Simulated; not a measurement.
**BHCl₂O: single-point calculation**

The run: single-point calculation of BHCl₂O. Method and program: RHF-CCSD(T), frozen core/def2-TZVPP.

The geometry comes from this level: PBE0-D4/def2-TZVP.

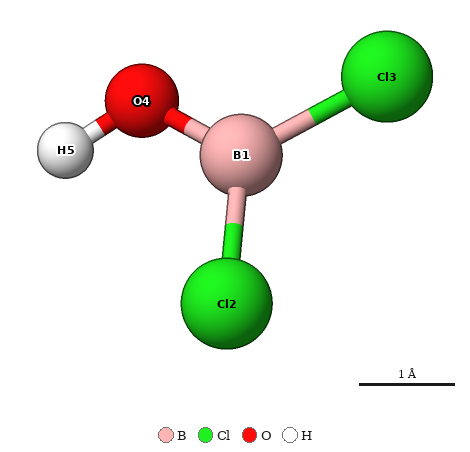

Fig. 1: The input geometry (ball-and-stick view, seen at a tilt; atoms are numbered from 1 in the order of the input).

### Results in brief

- outcome: converged
- total energy: −27758.8363 eV
- mean-field energy: −27737.7317 eV
- CCSD correlation: −20.2553 eV
- (T) correction: −0.8493 eV
- T1 diagnostic: 0.011
- SCF solution under orbital rotations: stable
- hardware: 4 threads of Intel Xeon @ 2.50GHz, 180 GiB of memory available, shared host
- wall time: 17 s (CPU time 61 s)
- peak memory: 1.2 GiB

### Input
```yaml
crystal:
  periodic: [false, false, false]
  atoms:
    - {symbol: B, position_ang: [-1.624015, -0.104475, -0.765971]}
    - {symbol: Cl, position_ang: [-1.001527, -0.645999, -2.322452]}
    - {symbol: Cl, position_ang: [-1.936432, 1.591590, -0.498830]}
    - {symbol: O, position_ang: [-1.866247, -0.970560, 0.228187]}
    - {symbol: H, position_ang: [-1.666969, -1.882689, -0.003258]}
basis:
  gaussian: {orbitals: def2-TZVPP}
correlation: {method: ccsd_t}
```

Launched with:
```bash
dft run in.yaml --threads 4 --pin off --events-out ev --progress --plain --max-ram 9574MiB
```

### Output
```
Functional definition: HF
  name "HF"
  cite "Fock, Z. Phys. 61, 126 (1930) doi:10.1007/BF01340294"
  parent pbe
  exchange = exact_x
  correlation = 0
985 factors; integrals over basis functions are off by at most 6.6e-4 eV
mean field evaluation 1: about -27735.1828 eV, gradient 3.5e1 eV
mean field evaluation 2: about -27735.3519 eV, gradient 3.5e1 eV
mean field evaluation 4: about -27737.6981 eV, gradient 2.6e0 eV
mean field evaluation 8: about -27737.7314 eV, gradient 2.4e-1 eV
mean field evaluation 16: about -27735.1820 eV, gradient 3.5e1 eV
mean field -27737.73169098 eV, -1019.3428383337 hartree, gradient 1.7e-6 eV, S^2 0.000000; 0 other end points of the search recorded, 0 dependent functions left out
12 core orbitals not correlated: weight in the atoms' cores, before any rotation towards them, 1.000 or more for the frozen orbitals, at most 0.000 for the correlated occupied ones
reference -27737.73169098 eV, -1019.3428383337 hartree; 12, 12 occupied and 136, 136 virtual orbitals, 985 factors
second order -19.35240165 eV of doubles, -0.00000000 eV of singles
cycle   1  -19.77573540 eV  change   -4.2e-1 eV  update   8.7e-2
cycle   2  -20.17683448 eV  change   -4.0e-1 eV  update   2.4e-2
cycle   3  -20.26740339 eV  change   -9.1e-2 eV  update   1.3e-2
cycle   4  -20.25609923 eV  change    1.1e-2 eV  update   3.2e-3
cycle   5  -20.25518566 eV  change    9.1e-4 eV  update   1.4e-3
cycle   6  -20.25548777 eV  change   -3.0e-4 eV  update   3.7e-4
cycle   7  -20.25528867 eV  change    2.0e-4 eV  update   1.3e-4
cycle   8  -20.25529953 eV  change   -1.1e-5 eV  update   3.3e-5
cycle   9  -20.25530822 eV  change   -8.7e-6 eV  update   1.3e-5
```

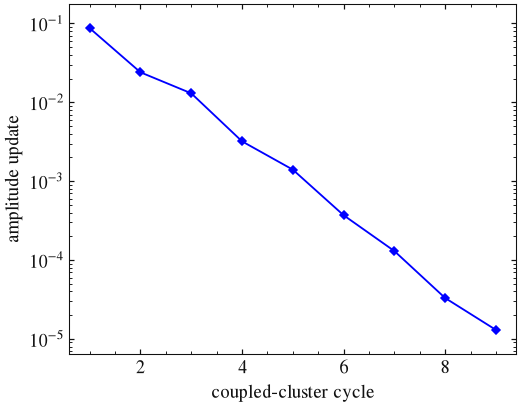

Fig. 2: Convergence of the coupled-cluster equations: amplitude update against the coupled-cluster cycle. The residual falls at every step.

```
perturbative correction -0.84931005 eV, -0.0312115685 hartree
Total energy: -27758.83630925 eV, -1020.1184187497 hartree
```
